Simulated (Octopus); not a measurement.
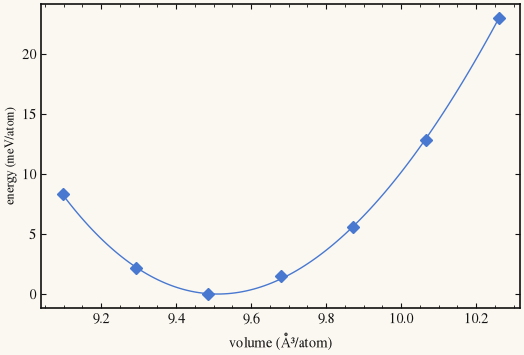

Plotted: energy against volume for MgB₂, space group P6/mmm (No. 191).

The given structure:
```xyz
3
Lattice="3.0850 0.0000 0.0000 -1.5425 2.6717 0.0000 0.0000 0.0000 3.5230" Properties=species:S:1:pos:R:3 pbc="T T T"
Mg    0.0000    0.0000    0.0000
B     1.5425    0.8906    1.7615
B     0.0000    1.7811    1.7615
```

Calculation (Octopus 16.4): DFT on a real-space grid with pseudopotentials, no spin polarisation; energies at scaled volumes of the given cell, shape and fractions fixed, counted from the fit's minimum, third-order Birch-Murnaghan fit. Level: PBEsol.

```
         setting                 value
          k mesh               10×10×8
     occupations           Fermi–Dirac
  smearing width               0.05 eV
      potentials     pseudodojo_pbesol
program settings  grid points 25,25,29
```

This calculation gives: equilibrium volume 9.51 Å³/atom and bulk modulus 139 GPa.

Now Mg is replaced by Nb on all its sites, which gives NbB₂ in the same structure. Predict the effect.

The equilibrium volume falls from 9.51 to 9.12 Å³/atom (−4.1 %) and the bulk modulus rises from 139 to 303 GPa (+118 %).

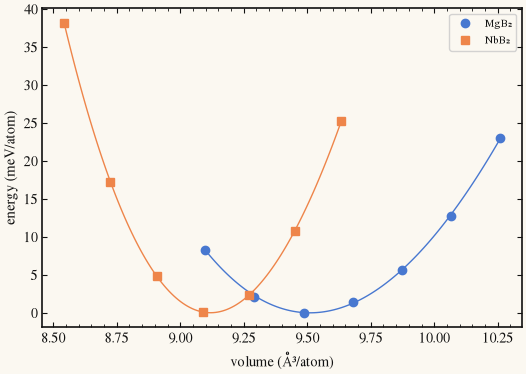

The two results together.

For both, limits of the calculation: shape and atomic fractions are frozen while scaling, which makes layered, chain and framework solids too stiff.

V0 and the bulk modulus come from third-order Birch–Murnaghan fits.

Time and hardware: 15 of the runs behind this (PBEsol equation of state; inputs of 3 atoms) took 4.4 to 39 min of wall time each (median 5.5 min), on one thread of Arm Neoverse V2 or Intel Xeon 6975P-C (Granite Rapids). The hosts were shared, so the times are rough.
